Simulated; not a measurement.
**Single-point calculation of InGaN2**

System: InGaN2 (P3m1, 4 atoms in the cell).
Method: DFT, PBE, plane waves, PAW, no spin polarisation.

The structure derives from a Materials Project entry.

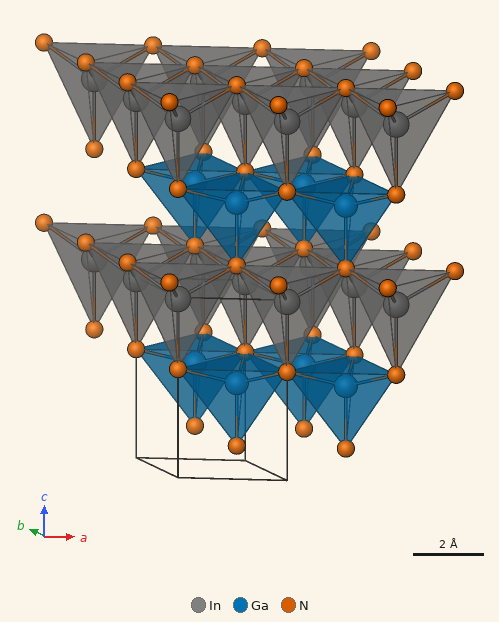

**Figure 1.** The structure as given in the input (polyhedral view of the cell of the calculation, repeated 2 × 2 × 2, seen slightly off an axis; polyhedra are completed across the faces of the cell). An atom can appear more than once, as a periodic image.

Results in brief

| quantity | value |
| --- | --- |
| outcome | converged |
| space group (tolerance 0.01 Å) | P3m1 (156) |
| electrons treated | 36 |
| free energy | −10148.1471 eV |
| Fermi energy | 12.595 eV |
| gap on the k-point mesh | 0.83 eV |
| pressure | 42.26 GPa |
| largest force (length of the vector) | 0.049 eV/Å |
| hardware | 1 thread of Intel Xeon (Sapphire Rapids), 192 GiB of memory available, shared host |
| wall time | 60 s |
| peak memory | 0.84 GiB |

Settings chosen away from the usual ones: crystal.symmetry set to {"detect": false}; hamiltonian.xc set to pbe (from pbesol). The cell is under a pressure of 42 GPa at this level, so it is not at its equilibrium volume.

The input
```yaml
crystal:
  lattice:
    - [3.1603220302, 0.0, 0.0]
    - [-1.5801610151, 2.7369191623, 0.0]
    - [0.0, 0.0, 5.2761367582]
  atoms:
    - { symbol: In, position: [0.0, 0.0, 0.9907944571] }
    - { symbol: Ga, position: [0.6666666667, 0.3333333333, 0.4979054267] }
    - { symbol: "N", position: [0.6666666667, 0.3333333333, 0.1509545557] }
    - { symbol: "N", position: [0.0, 0.0, 0.6019445605] }
  symmetry: { detect: false }
basis:
  ecutwfc: 420
kpoints:
  mp_grid: { grid: [12, 12, 8] }
hamiltonian:
  xc: pbe
scf:
  occupations: { method: fixed }
output:
  forces: true
  eigenvalues: true
  stress: true
```

Launch command:
```bash
dft run input.yaml --threads 1 --pin off --max-ram 3072MiB --backend cpu --events-out ev --progress --plain --runs-dir out
```

Output
```
Engine: dft, x86_64-unknown-linux-gnu
Pseudopotentials: kind: paw
Pseudopotential: In, paw, valence charge 13, recommended cutoff 420 eV (normal), In.paw
Pseudopotential: Ga, paw, valence charge 13, recommended cutoff 420 eV (normal), Ga.paw
Pseudopotential: N, paw, valence charge 5, recommended cutoff 420 eV (normal), N.paw
Functional definition: PBE
  parameter kappa = 0.804
  parameter beta = 0.06672455060314922
  exchange = pbe_x(kappa = kappa, mu = beta*pi^2/3)
  correlation = pbe_c(beta = beta)
Crystal: 4 atoms, lattice volume = 45.636 Å³
Basis set: ecut = 420 eV, 881 PW (Γ), exchange–correlation on 48×48×72 points (8 copies of the dense FFT grid, shifted against one another)
Bands: 22, of which v1, the nominal top of the filled ones, is band 18 counted from 1 (17 counted from 0)
Symmetry: 1 space group operations
k-points: 580 of 1152 (time reversal used)
Non-local potential: In, projectors of the file, l = 0: 2, l = 1: 2, l = 2: 2, l = 3: 2
Non-local potential: Ga, projectors of the file, l = 0: 2, l = 1: 2, l = 2: 3, l = 3: 1
Non-local potential: N, projectors of the file, l = 0: 2, l = 1: 2, l = 2: 1
PAW form: soft (Blöchl's): semilocal exchange-correlation on the pseudo side does not see the compensation charge
PAW one-centre angular grid: In, 590 points (default); XC on 64 Gauss nodes
PAW one-centre angular grid: Ga, 590 points (default); XC on 64 Gauss nodes
PAW one-centre angular grid: N, 110 points (default); XC on 64 Gauss nodes
Initial density: superposition of atomic densities (neutral atoms: chi_scale 0, normalization atom), corrected by the library's trained network
Initial wavefunctions: pseudopotential atomic-orbital guess
Functional: x = pbe(κ = 0.804, μ = 0.2195149727645171), c = pbe(β = 0.06672455060314922)
SCF iter   1: F=—  HF=-10148.147234 eV  |F-HF|=—  |Δ(HF+E_count)|=         —  Δρ=2.68e-3  dr2=3.37e-3  ethr=1.77e-3  ⟨swp⟩=5.1  Hψ=48473  notcnv=0  defer=1153
preconditioner: auto → Resta (q_TF=auto, 2.623 Å⁻¹)  ε∞=4.9  [insulator: Δε(μ)=0.831 eV  Ē_g=16.612 eV  n_scr=22 (ndim 8)  ℏωp=33.0 eV  f_vac=0.001  ε∞_Penn≈4.9]
SCF iter   2: F=—  HF=-10148.146982 eV  |F-HF|=—  |Δ(HF+E_count)|=   2.52e-4  Δρ=1.06e-3  dr2=5.12e-4  ethr=9.37e-6  ⟨swp⟩=2.2  Hψ=26653  notcnv=0  defer=1160
SCF iter   3: F=—  HF=-10148.147028 eV  |F-HF|=—  |Δ(HF+E_count)|=   4.62e-5  Δρ=4.60e-4  dr2=1.03e-4  ethr=1.42e-6  ⟨swp⟩=3.0  Hψ=24054  notcnv=0  defer=1160
SCF iter   4: F=—  HF=-10148.147050 eV  |F-HF|=—  |Δ(HF+E_count)|=   2.16e-5  Δρ=1.40e-4  dr2=9.55e-6  ethr=2.85e-7  ⟨swp⟩=2.1  Hψ=21648  notcnv=0  defer=65
SCF iter   5: F=—  HF=-10148.147084 eV  |F-HF|=—  |Δ(HF+E_count)|=   3.47e-5  Δρ=5.87e-5  dr2=1.54e-6  ethr=2.65e-8  ⟨swp⟩=2.0  Hψ=22514  notcnv=0  defer=1
SCF iter   6: F=—  HF=-10148.147085 eV  |F-HF|=—  |Δ(HF+E_count)|=   2.79e-7  Δρ=2.34e-5  dr2=1.99e-7  ethr=4.29e-9  ⟨swp⟩=2.0  Hψ=22659  notcnv=0  defer=1
SCF iter   7: F=-10148.147085 eV  HF=-10148.147085 eV  |F-HF|=5.25e-9  |Δ(HF+E_count)|=   1.10e-7  Δρ=8.58e-6  dr2=3.42e-8  ethr=2.78e-10  ⟨swp⟩=6.4  Hψ=62576  notcnv=0
SCF 1 converged in 7 iterations: F = -10148.147085 eV  dr2 = 3.42e-8
  greatest PAW one-centre occupation: 0.996 electrons in one spin orbital (limit 2), on the Ga atom at site 1 (counted from 0), in its partial waves of l = 2
SCF converged after 7 iterations
Free energy (F): -10148.147085 eV
Harris-Foulkes:  -10148.147085 eV  (|F-HF|=5.25e-9)
Internal energy: -10148.147085 eV  (E = F + TS)
E sigma→0 (E₀):  -10148.147085 eV
Fermi energy:    12.594842 eV
--- Per-component energies (eV) ---
  E_band       = 77.474502
  E_kinetic    = 635.835657
  E_local      = -3009.015382  (includes V_loc(G=0)·N_el)
  E_nonlocal   = 891.634661
  E_hartree    = 1319.474475
  E_xc         = -408.056666
  E_vxc        = -315.273537  (∫ρ·V_xc dr)
  E_paw        = -6406.321379  (= ΣΔE_a)
  E_vpaw       = -764.655382  (= ΣTr[D̂ρ^β])
  E_aug_tail   = 0.000091  (compensation charges beyond the density's cutoff)
  E_ewald      = -3171.698541
  E_smearing   = -0.000000  (= −TS)
  E_closure    = -0.000000  (closes the sum)
  Σ components = -10148.147085   (vs F -10148.147085, Δ=0.00e0)
--- Forces (eV/Å), atoms counted from 1 ---
  atom   1  In    -0.00000001     0.00000001    -0.04893342
  atom   2  Ga     0.00000000     0.00000003     0.03755514
  atom   3  N      0.00000002    -0.00000002     0.03085462
  atom   4  N     -0.00000003     0.00000002    -0.01945966
  max |Σ_I F_I| component: 1.67e-5 eV/Å
--- Stress (GPa, compression-positive) ---
       42.174694      -0.000000      -0.000000
       -0.000000      42.174694       0.000000
       -0.000000       0.000000      42.429301
  P = ⅓ Tr σ = 42.2596 GPa (422.596 kbar)
--- Band table (eV; the first three rows and the last of 580) ---
  k-point 0: bands = ["-4.3425", "-3.5021", "-1.5352", "-1.4723", "-1.4723", "-1.3188", "-1.3188", "-1.1231", "-1.1231", "-0.6836", "-0.6836", "0.5896", "4.6905", "10.9809", "10.9809", "12.0670", "12.5948", "12.5948", "13.4275", "16.8046", "20.6084", "22.5303"]
  k-point 1: bands = ["-4.3048", "-3.5063", "-1.5191", "-1.4717", "-1.4717", "-1.3259", "-1.3259", "-1.1153", "-1.1153", "-0.6853", "-0.6853", "0.3626", "5.0399", "11.0118", "11.0118", "11.5173", "12.5592", "12.5592", "13.9082", "16.7872", "20.5021", "22.5292"]
  k-point 2: bands = ["-4.2053", "-3.5216", "-1.4694", "-1.4694", "-1.4602", "-1.3427", "-1.3427", "-1.0973", "-1.0973", "-0.6896", "-0.6896", "-0.1324", "5.8997", "10.5277", "11.0934", "11.0934", "12.4669", "12.4669", "14.6707", "16.7299", "20.2186", "22.5331"]
  k-point 579: bands = ["-3.6267", "-3.3328", "-1.4857", "-1.3869", "-1.2719", "-1.1050", "-1.0680", "-0.9585", "-0.8492", "-0.5256", "0.4220", "1.2715", "5.0549", "6.0830", "9.6917", "9.8958", "10.3418", "10.8589", "16.1349", "16.5569", "19.8763", "21.1264"]
```
